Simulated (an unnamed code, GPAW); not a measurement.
**Muon sites in BAsO4**

Wanted: stable muon positions in BAsO4, their energies and their couplings to electrons and nuclei. The muon is a hydrogen atom in the runs.

Method: DFT, PBE, plane-wave PAW, PAW set soft_1, spin-polarised where the cell is neutral, scalar-relativistic, in the unnamed code.

The database entry behind the starting cell is an old determination (1934), so it need not match the best structure at ambient conditions.

## Step 1: The starting structure

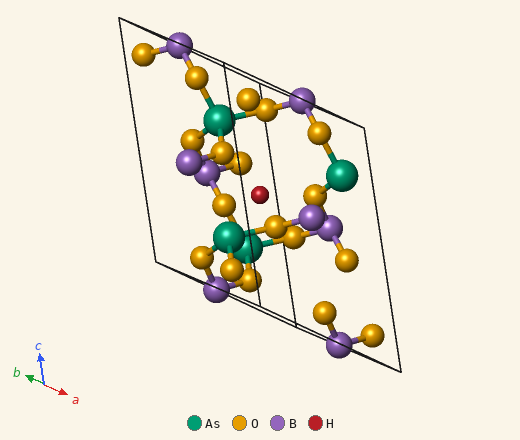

The starting structure, seen slightly off an axis (arsenic teal, oxygen orange, boron purple, hydrogen red). Bonds to atoms that aren't drawn are left out. Some periodic images of atoms are drawn too.

The cell holds 25 atoms: 4 As, 16 O, 4 B and 1 H. Its edges and angles: a = 6.305 Å, b = 6.305 Å, c = 8.128 Å, α = 67.2°, β = 112.8°, γ = 90.0°. It derives from BAsO4. Nearest the centre at fractional (0.631, 0.376, 0.753): H25 at 0.00 Å, O17 at 2.02 Å, O15 at 2.04 Å, O12 at 2.07 Å, O8 at 2.07 Å, As1 at 2.78 Å, As4 at 2.79 Å, As3 at 2.80 Å. The cell carries charge +1.

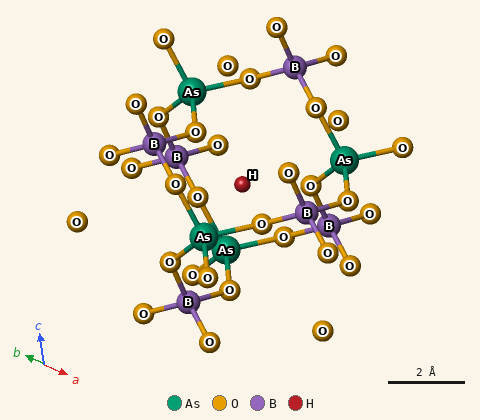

The atoms within 5 Å of the centre. Bonds to atoms that aren't drawn are left out.

## Step 2: Start at (0.631, 0.376, 0.753), cell charge +1

The muon is put into a void, 2.02 Å from the nearest atom. The cell has one electron fewer, as for a bare positive muon.

File input.yaml:

```yaml
crystal:
  lattice:
    - [-4.458, 4.458, 0.0]
    - [4.458, 4.458, 0.0]
    - [4.458, 0.0, -6.796]
  atoms:
    - { symbol: As, position: [0.0, 0.0, 0.0] }
    - { symbol: As, position: [0.25, 0.25, 0.5] }
    - { symbol: As, position: [0.5, 0.5, 0.0] }
    - { symbol: As, position: [0.75, 0.75, 0.5] }
    - { symbol: O, position: [0.78, 0.38, 0.14] }
    - { symbol: O, position: [0.03, 0.63, 0.64] }
    - { symbol: O, position: [0.28, 0.88, 0.14] }
    - { symbol: O, position: [0.53, 0.13, 0.64] }
    - { symbol: O, position: [0.63, 0.61, 0.36] }
    - { symbol: O, position: [0.88, 0.86, 0.86] }
    - { symbol: O, position: [0.13, 0.11, 0.36] }
    - { symbol: O, position: [0.38, 0.36, 0.86] }
    - { symbol: O, position: [0.11, 0.23, 0.64] }
    - { symbol: O, position: [0.36, 0.48, 0.14] }
    - { symbol: O, position: [0.61, 0.73, 0.64] }
    - { symbol: O, position: [0.86, 0.98, 0.14] }
    - { symbol: O, position: [0.98, 0.28, 0.86] }
    - { symbol: O, position: [0.23, 0.53, 0.36] }
    - { symbol: O, position: [0.48, 0.78, 0.86] }
    - { symbol: O, position: [0.73, 0.03, 0.36] }
    - { symbol: B, position: [0.125, 0.375, 0.75] }
    - { symbol: B, position: [0.375, 0.625, 0.25] }
    - { symbol: B, position: [0.625, 0.875, 0.75] }
    - { symbol: B, position: [0.875, 0.125, 0.25] }
    - { symbol: H, position: [0.63081, 0.37592, 0.75294] }
total_charge: 1
kpoints:
  mp_grid: { grid: [2, 2, 2] }
scf:
  lower_state_search: "off"
  occupations: { method: fermi_dirac, width: 0.02 }
hamiltonian:
  xc: pbe
  pseudopotentials: { kind: paw, paw: { folder: soft_1 } }
output:
  forces: true
# [... lines on directions and stored grids left out ...]
relax:
  f_tol: 0.03
  max_steps: 35
```

Launch:

```bash
$ dft run input.yaml --threads 4 --pin off --max-ram 8192MiB --backend cpu --events-out ev --progress --plain --runs-dir out
```

Numbers of over 12 decimals in the logs are rounded to 6 here.

What it wrote:

```text
Engine: dft, aarch64-unknown-linux-gnu
Pseudopotentials: kind: paw
Pseudopotential: As, paw, valence charge 15, recommended cutoff 420 eV (normal), soft_1/As.paw
Pseudopotential: O, paw, valence charge 6, recommended cutoff 420 eV (normal), soft_1/O.paw
Pseudopotential: B, paw, valence charge 3, recommended cutoff 420 eV (normal), soft_1/B.paw
Pseudopotential: H, paw, valence charge 1, recommended cutoff 420 eV (normal), soft_1/H.paw
Functional definition: PBE
  parameter kappa = 0.804
  parameter beta = 0.066725
  exchange = pbe_x(kappa = kappa, mu = beta*pi^2/3)
  correlation = pbe_c(beta = beta)
Crystal: 25 atoms, lattice volume = 270.124 Å³
Basis set: ecut = 420 eV, 5263 PW (Γ), exchange–correlation on 90×90×120 points (8 copies of the dense FFT grid, shifted against one another)
Bands: 109, of which v1, the nominal top of the filled ones, is band 84 counted from 1 (83 counted from 0)
Symmetry: 1 space group operations
Space group: P1 (ITA 1), of the structure as read, at distance tolerance 6.5e-5 Å
k-points: 8
Non-local potential: As, projectors of the file, l = 0: 2, l = 1: 2, l = 2: 3, l = 3: 1
Non-local potential: O, projectors of the file, l = 0: 2, l = 1: 2, l = 2: 1
Non-local potential: B, projectors of the file, l = 0: 2, l = 1: 2, l = 2: 1
Non-local potential: H, projectors of the file, l = 0: 2, l = 1: 1
PAW form: soft (Blöchl's): semilocal exchange-correlation on the pseudo side does not see the compensation charge
PAW one-centre angular grid: As, 590 points (default); XC on 64 Gauss nodes
PAW one-centre angular grid: O, 110 points (default); XC on 64 Gauss nodes
PAW one-centre angular grid: B, 110 points (default); XC on 64 Gauss nodes
PAW one-centre angular grid: H, 110 points (default); XC on 64 Gauss nodes
Initial density: superposition of atomic densities (chi_scale 0.1, normalization cell), built separately for each of the 2 bonded fragments (scf.initial_density.interfragment_charge_transfer: auto; true builds it for the cell as a whole; a typed value also counts as a typed key of the start: scf.initial_density.chi_scale says what that changes, if anything)
Initial wavefunctions: pseudopotential atomic-orbital guess
Functional: x = pbe(κ = 0.804, μ = 0.219515), c = pbe(β = 0.066725)
SCF iter   1: F=—  HF=-29154.905978 eV  |F-HF|=—  |Δ(HF+E_count)|=         —  Δρ=1.23e-1  dr2=3.16e1  ethr=3.10e-3  ⟨swp⟩=6.0  Hψ=3440  notcnv=0  defer=39
preconditioner: auto → Resta (q_TF=auto, 2.521 Å⁻¹)  ε∞=3.2  [insulator: Δε(μ)=4.906 eV  Ē_g=17.235 eV  σ=0.020 eV  W_gap=1.00  n_scr=76 (ndim 8)  ℏωp=25.6 eV  f_vac=0.083  D(μ)=0.00/eV (n_scr^D=0)  ε∞_Penn≈3.2]
SCF iter   2: F=—  HF=-29146.321458 eV  |F-HF|=—  |Δ(HF+E_count)|=    8.58e0  Δρ=4.74e-2  dr2=3.59e0  ethr=3.10e-3  ⟨swp⟩=3.0  Hψ=1600  notcnv=0  defer=160
[...]
relax step  18: F+E_penalty+E_count = -29149.73833049 eV  Δ(F+E_penalty+E_count) = -5.659e-5 eV  max|allowed force component| = 1.448e-2 eV/Å  Δτ_max = 0.0026 Å  (6 SCF iters, accepted)
NSCF: frozen V_eff on 8 k-points
[...]
SCF converged after 6 iterations
Free energy (F): -29149.738330 eV
Harris-Foulkes:  -29149.738330 eV  (|F-HF|=2.98e-10)
Internal energy: -29149.738330 eV  (E = F + TS)
E sigma→0 (E₀):  -29149.738330 eV
Fermi energy:    5.898171 eV
[...]
--- Forces (eV/Å), atoms counted from 1 ---
  atom   1  As    -0.00655176    -0.00234570    -0.00223517
  atom   2  As    -0.00036553     0.00322394     0.00208169
  atom   3  As     0.00333232    -0.00119236    -0.00300407
  atom   4  As     0.00147656     0.00058651     0.00220861
  atom   5  O     -0.00232765     0.00259467     0.00258135
  atom   6  O     -0.00166927     0.00020358    -0.00159435
  atom   7  O      0.00142005     0.00121493     0.00187258
  atom   8  O      0.00147789     0.00014802    -0.00055317
[...]
atom  22  B      0.00012712    -0.00124235    -0.00321833
  atom  23  B     -0.00258639    -0.00253997     0.00122743
  atom  24  B      0.00054565    -0.00011289     0.00178122
  atom  25  H     -0.00347404    -0.00199898    -0.00075748
  max |Σ_I F_I| component: 9.58e-5 eV/Å
--- Band table (eV; the first three rows and the last of 8) ---
  k-point 0: bands = [... 80 lower, 3.4395, 3.5282, 3.7197, 3.7364, 8.0092, 9.0680, 9.3363, 9.8133, ... 21 higher]
  k-point 1: bands = [... 80 lower, 3.5185, 3.5533, 3.5575, 3.6305, 8.6176, 9.2191, 9.2507, 9.3217, ... 21 higher]
  k-point 2: bands = [... 80 lower, 3.5322, 3.5546, 3.6060, 3.6599, 8.6416, 9.0989, 9.3697, 9.4650, ... 21 higher]
  k-point 7: bands = [... 80 lower, 3.5291, 3.5834, 3.7123, 3.7262, 8.7286, 9.2930, 9.3378, 9.4013, ... 21 higher]
--- Relaxed structure (18 steps of the walk, 16 accepted, 0 SCFs on fresh bases) ---
  F+E_penalty+E_count = -29149.73833049 eV   max|allowed force component| = 1.448e-2 eV/Å
  atoms:
    - { symbol: As, position: [-0.011022, -0.027907, 0.0090217] }
    - { symbol: As, position: [0.235161, 0.251050, 0.492457] }
    - { symbol: As, position: [0.490185, 0.502709, -0.00952844] }
    - { symbol: As, position: [0.730565, 0.757234, 0.488360] }
    - { symbol: O, position: [0.780623, 0.374646, 0.112081] }
    - { symbol: O, position: [0.021184, 0.636534, 0.632311] }
    - { symbol: O, position: [0.280558, 0.875562, 0.123946] }
    - { symbol: O, position: [0.524161, 0.130925, 0.626047] }
    - { symbol: O, position: [0.619751, 0.592881, 0.360966] }
    - { symbol: O, position: [0.865256, 0.844822, 0.855356] }
    - { symbol: O, position: [0.113544, 0.091394, 0.362722] }
    - { symbol: O, position: [0.363592, 0.349335, 0.855008] }
[...]
- { symbol: O, position: [0.974130, 0.281748, 0.866906] }
    - { symbol: O, position: [0.225590, 0.539088, 0.356188] }
    - { symbol: O, position: [0.477773, 0.792253, 0.861748] }
    - { symbol: O, position: [0.720299, 0.047022, 0.357238] }
    - { symbol: B, position: [0.118636, 0.391532, 0.731113] }
    - { symbol: B, position: [0.368885, 0.618783, 0.245233] }
    - { symbol: B, position: [0.606378, 0.878991, 0.739372] }
    - { symbol: B, position: [0.861860, 0.121983, 0.246140] }
    - { symbol: H, position: [0.944395, 0.375566, 0.932178] }
```

It took 75 s on 4 threads of Arm Neoverse V1, shared host; peak memory 0.98 GiB.

The steps of the relaxation:

| step | energy less that of the first step (eV) | largest force component (eV/Å) |
| --- | --- | --- |
| 1 | 0.0000 | 1.8153 |
| 2 | -0.9039 | 1.3179 |
| 3 | -1.6079 | 1.4171 |
| 4 | -2.1232 | 1.8822 |
| 5 | -2.7773 | 1.7225 |
| 6 | -3.4792 | 1.7547 |
| 7 | -3.6513 | 5.0544 |
| 8 | -4.0419 | 1.3754 |
| 9 | -4.1249 | 0.3756 |
| 10 | -4.1545 | 0.8462 |
| 11 | -4.1977 | 0.3833 |
| 12 | -4.2382 | 0.1800 |
| 13 | -3.9710 | 1.1002 |
| 14 | -4.2520 | 0.2880 |
| 15 | -4.2576 | 0.1015 |
| 16 | -4.1407 | 0.9861 |
| 17 | -4.2589 | 0.0365 |
| 18 | -4.2589 | 0.0145 |

Relaxation steps 13, 16 were tried and not accepted.

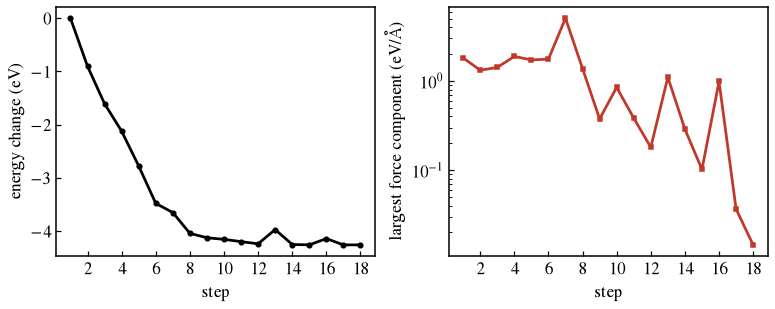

Energy and largest force along the relaxation.

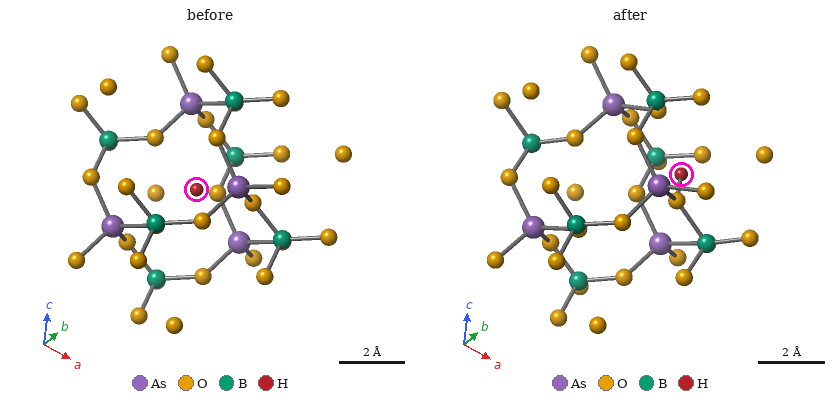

Before and after: the atoms that start within 5 Å of the centre. H25, which moves most, is ringed if it is among them. Bonds to atoms that aren't drawn are left out.

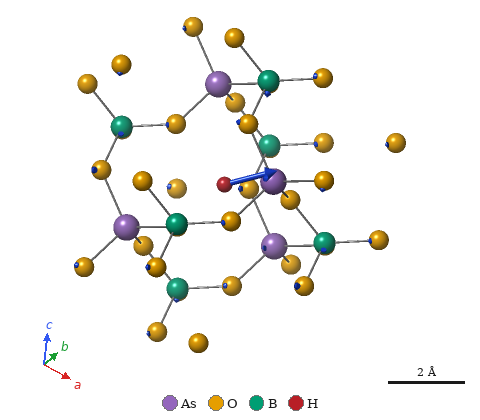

Displacements in the relaxation near the centre, scaled; the longest in the cell stands for 1.95 Å. Bonds to atoms that aren't drawn are left out.

The atoms that moved most (Å):

| atom | dx | dy | dz | length |
| --- | --- | --- | --- | --- |
| H25 | -0.600 | 1.396 | -1.218 | 1.948 |
| O5 | -0.151 | -0.021 | 0.190 | 0.243 |
| O13 | 0.176 | -0.062 | 0.134 | 0.229 |
| As1 | -0.035 | -0.174 | -0.061 | 0.187 |
| O15 | 0.121 | -0.100 | 0.101 | 0.186 |
| O16 | 0.087 | -0.155 | 0.035 | 0.181 |
| O11 | 0.003 | -0.156 | -0.018 | 0.157 |
| O7 | -0.094 | -0.017 | 0.109 | 0.145 |

The relaxed structure:

```xyz
25
Lattice="-4.4580 4.4580 0.0000 4.4580 4.4580 0.0000 4.4580 0.0000 -6.7960" Properties=species:S:1:pos:R:3 pbc="T T T"
As   -0.0351   -0.1735   -0.0613
As    2.2662    2.1675   -3.3467
As    0.0134    4.4263    0.0648
As    2.2960    6.6326   -3.3189
O    -1.3102    5.1502   -0.7617
O     5.5621    2.9321   -4.2972
O     3.2051    5.1540   -0.8423
O     1.0379    2.9204   -4.2546
O     1.4894    5.4059   -2.4531
O     3.7221    7.6235   -5.8130
O     1.5183    0.9136   -2.4651
O     3.7481    3.1782   -5.8106
O     3.5640    1.4536   -4.2158
O     1.2153    3.6560   -0.8679
O     3.5086    5.8740   -4.2489
O     1.2457    8.0480   -0.9163
O     0.7780    5.5987   -5.8915
O     2.9855    3.4089   -2.4207
O     5.2436    5.6618   -5.8564
O    -1.4089    3.4207   -2.4278
B     4.4759    2.2743   -4.9686
B     2.2073    4.4030   -1.6666
B     4.5114    6.6218   -5.0248
B    -2.2011    4.3860   -1.6728
H     1.6198    5.8844   -6.3351
```

Nearest to the muon at the end: O 0.99 Å, O 2.09 Å, B 2.27 Å, As 2.36 Å, O 2.59 Å, O 2.63 Å. The second moment of the nuclear dipoles gives a zero-field width Δ of 0.141 μs⁻¹.

(Part 1 of 3 ends here.)

[Logs are printed without paths, hosts, clocks, repeated set-up lines and the standing remarks that a program may print on its own settings, such as how far it seeks lower states.]

[Hosts, paths, dates, database ids (printed as entryN), source tags and the programs' standing remarks are cut or masked in the printed files.]
